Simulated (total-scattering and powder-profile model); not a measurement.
# Peak widths in the powder pattern of SeO₂: size and strain

SeO₂ (space group Pmc2₁, No. 26); a = 5.098 Å, b = 4.501 Å and c = 15.102 Å (computed by DFT). The lines were simulated for Cu Kα₁ and Kα₂ radiation with everything equal but the crystallites: large ones, ones of 12 nm and 8 nm, and ones with a microstrain of 0.2 %. The left panel shows the shape that the simulation gives one line, without its neighbours; the right one shows the widths of all lines. All widths are those of the Kα₁ line alone; the Kα₂ line beside it widens the peak that is measured.

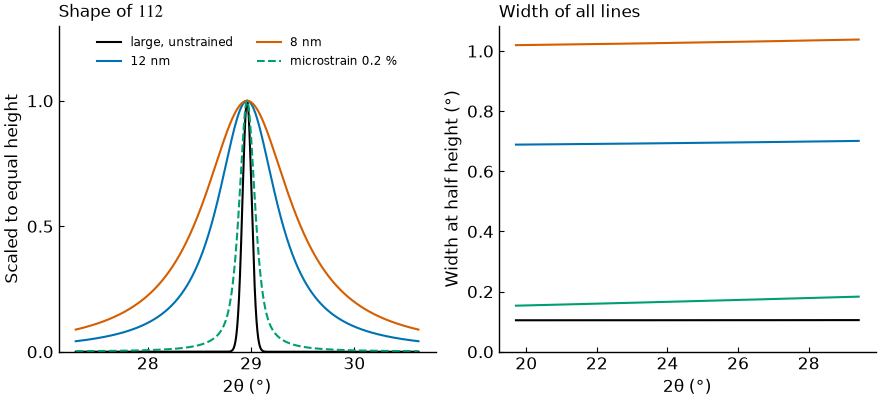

(112) at 29.0° is 0.105° wide for large, unstrained crystallites, which is the instrument's share, and 1.037° for crystallites of 8 nm. Scherrer's formula D = 0.9λ/(β cos θ), with the difference of 0.932° as β, gives 8.8 nm against the 8 nm put in; the two widths don't simply add, since the instrument's part is Gaussian and that of the size Lorentzian. Microstrain, a spread of the lattice constants, broadens lines by 4ε tan θ and so acts most at high angles (0.153° to 0.183° wide over this range at 0.2 %), while the size broadens them by 1/cos θ, nearly evenly at low angles. That difference tells the two apart. The structure is taken as given: this run doesn't tell whether it is the form that the compound takes at room conditions.
